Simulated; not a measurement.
# Band structure of Th₂N₂Te

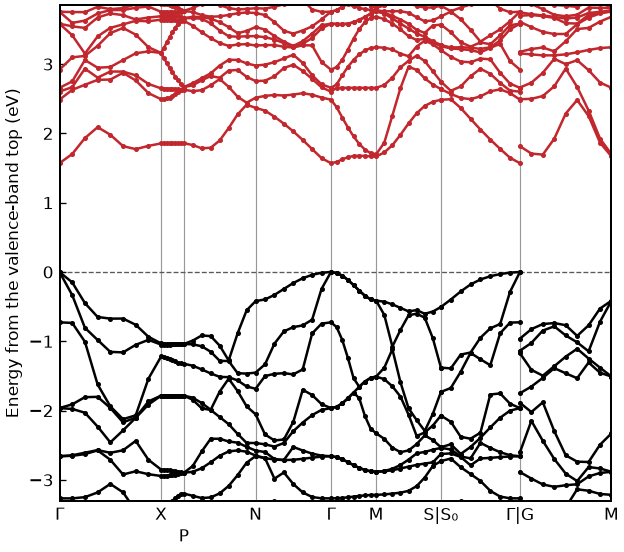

Th₂N₂Te in the tetragonal space group I4/mmm, with a = 4.094 Å and c = 13.014 Å. The plot shows bands taken from a PBEsol calculation by the program (a plane-wave cutoff of 420 eV and 10 × 10 × 10 k-points). Dots are the computed points. Zero is the top of the valence band.

Both band edges lie at Γ on this path. The smallest gap on the path, 1.57 eV, is a vertical one to within 0.01 eV. Gaps from PBEsol tend to fall short of measured ones, often by a third or more. No spin–orbit coupling is included, which for Th and Te changes the bands noticeably.

| point | highest filled (eV) | lowest empty (eV) | difference (eV) |
| --- | --- | --- | --- |
| Γ | 0.00 | 1.57 | 1.57 |
| X | −1.03 | 1.86 | 2.89 |
| P | −1.04 | 1.86 | 2.90 |
| N | −0.42 | 2.37 | 2.79 |
| M | −0.41 | 1.67 | 2.08 |
| S | −0.51 | 2.49 | 2.99 |
| S₀ | −0.51 | 2.49 | 2.99 |
| G | −0.96 | 1.81 | 2.78 |

The run (SCF, dense-mesh levels and bands, from a saved state, PBEsol, Th2TeN2, 5 atoms, k-mesh 10×10×10, cutoff 420 eV, dense mesh 12×12×12) took 13 s on 4 threads of Arm Neoverse V2, shared host. The earlier runs whose files it reads are not counted.
